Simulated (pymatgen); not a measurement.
# X-ray and neutron powder patterns of FeAgO₂

FeAgO₂, trigonal, space group R3̄m (No. 166), a = 3.039 Å and c = 18.590 Å. Both patterns were computed from this one structure by kinematic theory, for Fe Kα radiation (1.9373 Å) and neutrons of 1.622 Å (nuclear scattering alone). The axis d doesn’t depend on the wavelength, so lines of the same planes stand at the same place.

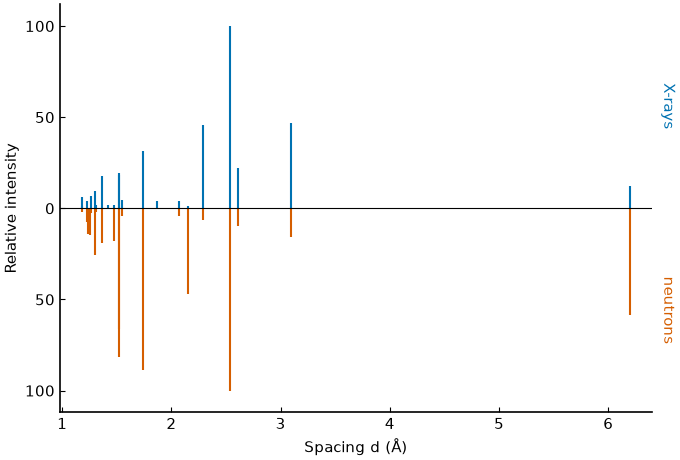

(012), at d = 2.532 Å, is the strongest line with both in the range shown. (110) goes from 20 % with X-rays to 81 % with neutrons. (104) goes from 46 % with X-rays to 6 % with neutrons. X-rays scatter from electrons, so Ag with 47 of them outweighs O with 8, and the atoms' scattering falls off towards small d. Neutrons scatter from nuclei, without such a fall-off, and with scattering lengths that have nothing to do with the number of electrons: 5.9 fm for Ag, 9.4 fm for Fe and 5.8 fm for O. The X-ray pattern was computed with B factors of 1.2 to 1.8 Å², the neutron pattern with B factors of 0.9 to 1.5 Å². Both patterns are scaled to their strongest line in the range shown; lines under about 0.5 % are missing.

Wall times of the underlying runs (pymatgen, FeAgO2), all on 1 thread of Arm Neoverse V1, shared host:

| run | wall time |
| --- | --- |
| X-ray powder pattern | 1.5 s |
| neutron powder pattern | 1.5 s |
